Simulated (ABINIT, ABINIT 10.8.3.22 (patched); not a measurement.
# Completion of the band sum in GW: LiHF2 (C2/m)

Can a closure trick stand in for empty bands in GW on LiHF2 (C2/m)?

Method: PBEsol and many-body steps on it, plane waves, in ABINIT 10.8.3.22 (patched build).

### 1. Set-up

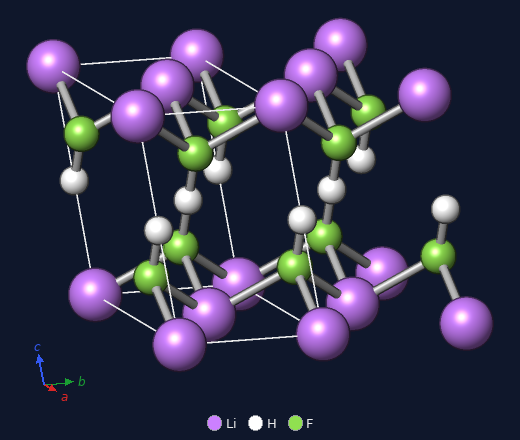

The starting structure, seen slightly off an axis (lithium purple, hydrogen white, fluorine green). 1×2×1 cells are drawn. This picture shows the conventional cell, with its axes. Some periodic images of atoms are drawn too.

The cell and positions are those that the Materials Project relaxed with its own functionals (PBE, PBE+U or r2SCAN), kept fixed.

### 2. Empty states on the mesh, 4×4×2 mesh, 37 bands

This step: ABINIT 10.8.3.22 (patched build); DFT, PBEsol, plane waves, norm-conserving pseudopotentials.

The sums over transitions need many empty states on a uniform mesh; this step solves for them.

The input, run.abi:

```
acell 3*1.0 Angstrom
rprim 
  2.547496000000 -1.534899000000 0.000000000000
  2.547496000000 1.534899000000 0.000000000000
  -2.526944000000 -0.000000000000 4.201520000000
ntypat 3
znucl 3 1 9
natom 4
typat 1 2 3 3
xred 
  0.000000000000 0.000000000000 0.000000000000
  0.000000000000 0.000000000000 0.500000000000
  0.209803000000 0.209803000000 0.750702000000
  0.790197000000 0.790197000000 0.249298000000
pp_dirpath "pseudos"
pseudos "Li.upf, H.upf, F.upf"
ecut 36
ngkpt 4 4 2
nshiftk 1
shiftk 0 0 0
kptopt 1
chksymbreak 0
iscf -2
irdden 1
istwfk *1
nband 37
nbdbuf 4
tolwfr 1e-09
nstep 60
prtvol 0
indata_prefix "in"
outdata_prefix "out"
tmpdata_prefix "tmp"
```

Run with:

```bash
> abinit run.abi > log
```

Numbers of over 12 decimals in the logs are rounded to 6 here.

Output:

```text
.Version 10.8.3.22 of ABINIT. v10.8.2 released Aug 2026.

 Symmetries : space group C2/m (# 12); Bravais mC (1-face-center monocl.)
[... echo of the input left out ...]
== DATASET  1 ==================================================================
-   mpi_nproc: 1, omp_nthreads: -1 (-1 if OMP is not activated)

--- !DatasetInfo
iteration_state: {dtset: 1, }
dimensions: {natom: 4, nkpt: 14, mband: 37, nsppol: 1, nspinor: 1, nspden: 1, mpw: 2327, }
cutoff_energies: {ecut:  36.0, pawecutdg:  -1.0, }
[...]
0.83642    0.85245    0.92495    0.94834    0.94847    0.99702    1.04828    1.09624
   1.16534    1.19406    1.24794    1.27851    1.42398    1.42780    1.55149    1.55361
   1.62304    1.70818    1.78496    1.88404    1.94604
 prteigrs : prtvol=0 or 1, do not print more k-points.

== END DATASET(S) ==============================================================
================================================================================

 -outvars: echo values of variables after computation  --------
            nband          37
             nkpt          14
          spgroup          12
 [... the other variables as echoed above ...]

 Calculation completed.
```

Elapsed: 13 s, on 1 MPI rank of Arm Neoverse V2, shared host; peak memory 0.08 GiB.

This step gave:

```
gap                                                           : 8.408 eV
k of the valence top                                          : 0, 0, 0.5
k of the conduction bottom                                    : 0, 0, 0
least direct gap                                              : 8.531 eV
k points computed                                             : 14
lowest point of the top converged band, above the valence top : 46.34 eV
```

On this mesh the gap is 8.408 eV.

The density comes from a self-consistent run that is not shown.

### 3. Screening, 4×4×2 mesh, 33 bands, screening to 122.5 eV

The RPA dielectric matrix is built and inverted for each q.

This step: RPA screening on PBEsol, plane waves, norm-conserving pseudopotentials.

Changes to run.abi since step 2:

```diff
@@ -22,10 +22,11 @@
 chksymbreak 0
-iscf -2
-irdden 1
 istwfk *1
-nband 37
-nbdbuf 4
-tolwfr 1e-09
-nstep 60
-prtvol 0
+occopt 1
+irdwfk 1
+optdriver 3
+nband 33
+ecuteps 4.5
+inclvkb 2
+awtr 1
+symchi 1
 indata_prefix "in"
```

Run with:

```bash
> abinit run.abi > log
```

Output:

```text
.Version 10.8.3.22 of ABINIT. v10.8.2 released Aug 2026.

 Symmetries : space group C2/m (# 12); Bravais mC (1-face-center monocl.)
[... echo of the input left out ...]
== DATASET  1 ==================================================================
-   mpi_nproc: 1, omp_nthreads: -1 (-1 if OMP is not activated)

--- !DatasetInfo
iteration_state: {dtset: 1, }
dimensions: {natom: 4, nkpt: 14, mband: 33, nsppol: 1, nspinor: 1, nspden: 1, mpw: 2327, }
cutoff_energies: {ecut:  36.0, pawecutdg:  -1.0, }
electrons: {nelect:   1.80000000E+01, charge:   0.00000000E+00, occopt:   1.00000000E+00, tsmear:   1.00000000E-02, }

 SCREENING: Calculation of the susceptibility and dielectric matrices

 Based on a program developped by R.W. Godby, V. Olevano, G. Onida, and L. Reining.
 Incorporated in ABINIT by V. Olevano, G.-M. Rignanese, and M. Torrent.
.Using double precision arithmetic ; gwpc =  8

[... cell and pseudopotentials left out ...]
--------------------------------------------------------------------------------

 ==== K-mesh for the wavefunctions ====
 Number of points in the irreducible wedge :    14
[... list of points left out ...]
 Together with  4 symmetry operations and time-reversal symmetry
 yields    32 points in the full Brillouin Zone.

 ==== Q-mesh for the screening function ====
 Number of points in the irreducible wedge :    14
[... list of points left out ...]
 Together with  4 symmetry operations and time-reversal symmetry
 yields    32 points in the full Brillouin Zone.

 setmesh: FFT mesh size selected  =    20x   20x   30
          total number of points  =        12000

 vcoul_init : cutoff-mode = AUXILIARY_FUNCTION
 q-points for optical limit:   1
     1)      0.000010    0.000020    0.000030

- screening: taking advantage of time-reversal symmetry
- Maximum band index for partially occupied states nbvw = 9
- Remaining bands to be divided among processors   nbcw = 24
- Number of bands treated by each node ~24

 Number of electrons calculated from density =   18.0000; Expected =   18.0000
 average of density, n =  0.081179
 r_s =    1.4327
 omega_plasma =   27.4839 [eV]

 calculating chi0 at frequencies [eV] :
  1    0.000000E+00    0.000000E+00
  2    0.000000E+00    2.748392E+01

--------------------------------------------------------------------------------
  q-point number  1        q = ( 0.000000, 0.000000, 0.000000) [r.l.u.]
--------------------------------------------------------------------------------
[... chi0 elements left out ...]
 For q-point:  0.000010 0.000020 0.000030
  dielectric constant =   2.0545
  dielectric constant without local fields =   2.1514

  Average fulfillment of the sum rule on Im[epsilon] for q-point    1 :     33.03  [%]
[... wings left out ...]
  q-point number  2        q = ( 0.250000, 0.000000, 0.000000) [r.l.u.]
--------------------------------------------------------------------------------
[... chi0 elements left out ...]
  Average fulfillment of the sum rule on Im[epsilon] for q-point    2 :     46.47  [%]

 [... 12 further q-points ...]
```

Wall time 12 s (1 MPI rank); peak memory 0.18 GiB.

Numbers from this step:

| Quantity | Value |
| --- | --- |
| ε∞ with local fields, on this mesh, along the program's q direction | 2.054 |
| the same without local fields | 2.151 |
| plasma frequency | 27.48 eV |
| plane waves in the screening matrix | 105 |

Local fields lower ε∞ by 5 %. On a Γ-centred mesh this coarse the value itself is usually too large, while a short band sum pulls it down.

### 4. 33 bands

The self-energy is evaluated for the states that the input lists, and the levels follow from it, in one-shot runs by the linearised quasiparticle equation.

This step: G0W0 on PBEsol, plane waves, norm-conserving pseudopotentials.

Changes to run.abi since step 3:

```diff
@@ -25,8 +25,17 @@
 irdwfk 1
-optdriver 3
+optdriver 4
 nband 33
+gwcalctyp 0
+ecutsigx 36
+symsigma 1
+nkptgw 2
+kptgw 
+  0.0000000000 0.0000000000 0.5000000000
+  0.0000000000 0.0000000000 0.0000000000
+bdgw 
+  8 11
+  8 11
 ecuteps 4.5
-inclvkb 2
-awtr 1
-symchi 1
+irdscr 1
+ppmodel 1
 indata_prefix "in"
```

Run with:

```bash
> abinit run.abi > log
```

Output:

```text
.Version 10.8.3.22 of ABINIT. v10.8.2 released Aug 2026.

 Symmetries : space group C2/m (# 12); Bravais mC (1-face-center monocl.)
[... echo of the input left out ...]
== DATASET  1 ==================================================================
-   mpi_nproc: 1, omp_nthreads: -1 (-1 if OMP is not activated)

--- !DatasetInfo
iteration_state: {dtset: 1, }
dimensions: {natom: 4, nkpt: 14, mband: 33, nsppol: 1, nspinor: 1, nspden: 1, mpw: 2327, }
cutoff_energies: {ecut:  36.0, pawecutdg:  -1.0, }
electrons: {nelect:   1.80000000E+01, charge:   0.00000000E+00, occopt:   1.00000000E+00, tsmear:   1.00000000E-02, }

 SIGMA: Calculation of the GW corrections

 Based on a program developped by R.W. Godby, V. Olevano, G. Onida, and L. Reining.
 Incorporated in ABINIT by V. Olevano, G.-M. Rignanese, and M. Torrent.
.Using double precision arithmetic ; gwpc =  8

[... cell and pseudopotentials left out ...]
--------------------------------------------------------------------------------

 ==== K-mesh for the wavefunctions ====
 Number of points in the irreducible wedge :    14
[... list of points left out ...]
 Together with  4 symmetry operations and time-reversal symmetry
 yields    32 points in the full Brillouin Zone.

 ==== Q-mesh for screening function ====
 Number of points in the irreducible wedge :    14
[... list of points left out ...]
 Together with  4 symmetry operations and time-reversal symmetry
 yields    32 points in the full Brillouin Zone.

 vcoul_init : cutoff-mode = AUXILIARY_FUNCTION
 q-points for optical limit:   1
     1)      0.000010    0.000020    0.000030
 setmesh: FFT mesh size selected  =    27x   27x   45
          total number of points  =        32805

 Number of electrons calculated from density =   18.0000; Expected =   18.0000
 average of density, n =  0.081179
 r_s =    1.4327
 omega_plasma =   27.4839 [eV]

 === KS Band Gaps ===
  >>>> For spin  1
   Minimum direct gap =   8.5313 [eV], located at k-point      :   0.0000  0.0000  0.0000
   Fundamental gap    =   8.4081 [eV], Top of valence bands at :   0.0000  0.0000  0.5000
                                       Bottom of conduction at :   0.0000  0.0000  0.0000
 SIGMA fundamental parameters:
 PLASMON POLE MODEL  1
 number of plane-waves for SigmaX                 2327
 number of plane-waves for SigmaC and W            105
 number of plane-waves for wavefunctions          2327
 number of bands                                    33
 number of independent spin polarizations            1
 number of spinorial components                      1
 number of k-points in IBZ                          14
 number of q-points in IBZ                          14
 number of symmetry operations                       4
 number of k-points in BZ                           32
 number of q-points in BZ                           32
 number of frequencies for dSigma/dE                 9
 frequency step for dSigma/dE [eV]                0.25
 number of omega for Sigma on real axis              0
 max omega for Sigma on real axis  [eV]           0.00
 zcut for avoiding poles [eV]                     0.10

 EPSILON^-1 parameters (SCR file):
 dimension of the eps^-1 matrix on file            105
 dimension of the eps^-1 matrix used               105
 number of plane-waves for wavefunctions          2327
 number of bands                                    33
 number of q-points in IBZ                          14
 number of frequencies                               2
 number of real frequencies                          1
 number of imag frequencies                          1

 matrix elements of self-energy operator (all in [eV])

 Perturbative Calculation

--- !SelfEnergy_ee
iteration_state: {dtset: 1, }
kpoint     : [   0.000,    0.000,    0.500, ]
spin       : 1
KS_gap     :    9.591
QP_gap     :   14.043
Delta_QP_KS:    4.452
data: !SigmaeeData |
     Band     E0 <VxcDFT>   SigX SigC(E0)      Z dSigC/dE  Sig(E)    E-E0       E
        8  -2.711 -22.449 -30.373   4.952   0.832  -0.202 -24.922  -2.472  -5.184
        9  -2.601 -22.716 -30.636   4.979   0.832  -0.203 -25.162  -2.446  -5.046
       10   6.990 -10.436  -5.691  -2.507   0.897  -0.115  -8.429   2.007   8.997
       11   9.683 -11.936  -6.668  -2.669   0.890  -0.123  -9.622   2.314  11.997

--- !SelfEnergy_ee
iteration_state: {dtset: 1, }
kpoint     : [   0.000,    0.000,    0.000, ]
spin       : 1
KS_gap     :    8.531
QP_gap     :   12.587
Delta_QP_KS:    4.056
data: !SigmaeeData |
     Band     E0 <VxcDFT>   SigX SigC(E0)      Z dSigC/dE  Sig(E)    E-E0       E
        8  -2.809 -22.503 -30.483   4.979   0.831  -0.203 -24.997  -2.494  -5.303
        9  -2.724 -23.300 -30.563   4.668   0.836  -0.197 -25.469  -2.169  -4.892
       10   5.807 -10.780  -6.129  -2.550   0.898  -0.113  -8.893   1.887   7.695
       11  10.146  -8.563  -3.435  -2.800   0.903  -0.108  -6.462   2.101  12.247

== END DATASET(S) ==============================================================
================================================================================

 -outvars: echo values of variables after computation  --------
           etotal      0.0000000000E+00
            nband          33
             nkpt          14
          spgroup          12
 [... the other variables as echoed above ...]

 Calculation completed.
```

The job ended after 3.7 s (1 MPI rank; peak memory 0.19 GiB).

Numbers from this step:

- G0W0 gap on the points computed: 12.59 eV
- starting gap on the mesh: 8.408 eV
- k of the valence top: 0, 0, 0
- k of the conduction bottom: 0, 0, 0
- Z at the valence top: 0.836
- Z at the conduction bottom: 0.898
- least direct G0W0 gap on the computed points: 12.59 eV

The gap on the mesh goes from 8.41 eV to 12.59 eV, a correction of +4.18 eV.

### 5. Screening, 4×4×2 mesh, 17 bands, screening to 122.5 eV

This step: RPA screening on PBEsol, plane waves, norm-conserving pseudopotentials.

Changes to run.abi since step 4:

```diff
@@ -25,17 +25,8 @@
 irdwfk 1
-optdriver 4
-nband 33
-gwcalctyp 0
-ecutsigx 36
-symsigma 1
-nkptgw 2
-kptgw 
-  0.0000000000 0.0000000000 0.5000000000
-  0.0000000000 0.0000000000 0.0000000000
-bdgw 
-  8 11
-  8 11
+optdriver 3
+nband 17
 ecuteps 4.5
-irdscr 1
-ppmodel 1
+inclvkb 2
+awtr 1
+symchi 1
 indata_prefix "in"
```

Run with:

```bash
> abinit run.abi > log
```

Output:

```text
.Version 10.8.3.22 of ABINIT. v10.8.2 released Aug 2026.

 Symmetries : space group C2/m (# 12); Bravais mC (1-face-center monocl.)
[... echo of the input left out ...]
== DATASET  1 ==================================================================
-   mpi_nproc: 1, omp_nthreads: -1 (-1 if OMP is not activated)

--- !DatasetInfo
iteration_state: {dtset: 1, }
dimensions: {natom: 4, nkpt: 14, mband: 17, nsppol: 1, nspinor: 1, nspden: 1, mpw: 2327, }
cutoff_energies: {ecut:  36.0, pawecutdg:  -1.0, }
electrons: {nelect:   1.80000000E+01, charge:   0.00000000E+00, occopt:   1.00000000E+00, tsmear:   1.00000000E-02, }

 SCREENING: Calculation of the susceptibility and dielectric matrices

 Based on a program developped by R.W. Godby, V. Olevano, G. Onida, and L. Reining.
 Incorporated in ABINIT by V. Olevano, G.-M. Rignanese, and M. Torrent.
.Using double precision arithmetic ; gwpc =  8

[... cell and pseudopotentials left out ...]
--------------------------------------------------------------------------------

 ==== K-mesh for the wavefunctions ====
 Number of points in the irreducible wedge :    14
[... list of points left out ...]
 Together with  4 symmetry operations and time-reversal symmetry
 yields    32 points in the full Brillouin Zone.

 ==== Q-mesh for the screening function ====
 Number of points in the irreducible wedge :    14
[... list of points left out ...]
 Together with  4 symmetry operations and time-reversal symmetry
 yields    32 points in the full Brillouin Zone.

 setmesh: FFT mesh size selected  =    20x   20x   30
          total number of points  =        12000

 vcoul_init : cutoff-mode = AUXILIARY_FUNCTION
 q-points for optical limit:   1
     1)      0.000010    0.000020    0.000030

- screening: taking advantage of time-reversal symmetry
- Maximum band index for partially occupied states nbvw = 9
- Remaining bands to be divided among processors   nbcw = 8
- Number of bands treated by each node ~8

 Number of electrons calculated from density =   18.0000; Expected =   18.0000
 average of density, n =  0.081179
 r_s =    1.4327
 omega_plasma =   27.4839 [eV]

 calculating chi0 at frequencies [eV] :
  1    0.000000E+00    0.000000E+00
  2    0.000000E+00    2.748392E+01

--------------------------------------------------------------------------------
  q-point number  1        q = ( 0.000000, 0.000000, 0.000000) [r.l.u.]
--------------------------------------------------------------------------------
[... chi0 elements left out ...]
 For q-point:  0.000010 0.000020 0.000030
  dielectric constant =   1.9684
  dielectric constant without local fields =   2.0404

  Average fulfillment of the sum rule on Im[epsilon] for q-point    1 :     14.85  [%]
[... wings left out ...]
  q-point number  2        q = ( 0.250000, 0.000000, 0.000000) [r.l.u.]
--------------------------------------------------------------------------------
[... chi0 elements left out ...]
  Average fulfillment of the sum rule on Im[epsilon] for q-point    2 :     24.16  [%]

 [... 12 further q-points ...]
```

Run time: 5.1 s. Hardware: 1 MPI rank; peak memory 0.17 GiB.

Numbers from this step:

```yaml
eps_infinity_with_local_fields_on_this_mesh_along_the_program_s_q_direction: 1.968
the_same_without_local_fields: 2.040
plasma_frequency: 27.48 eV
plane_waves_in_the_screening_matrix: 105
```

(Continued in part 2 of 2.)

[Paths, hosts, dates, memory and timing lines, banners, echoed tables and standing remarks are left out of the program output.]

[Logs are printed without paths, hosts, clocks, repeated set-up lines and the standing remarks that a program may print on its own settings, such as how far it seeks lower states.]

[Runs of the session that timed out or met a known fault of the program may be left out.]

[Hosts, paths, dates, database ids (printed as entryN), source tags and the programs' standing remarks are cut or masked in the printed files.]

[G0W0 gaps are taken among the corrected bands and points alone; a level outside them can change the order at an edge.]

[Where the unnamed code stands beside ABINIT at settings called matched, ABINIT's density can come from a denser mesh and the files from another edition; pairs whose starting gaps differed by over 0.03 eV were left out, so agreement reads better than it is.]
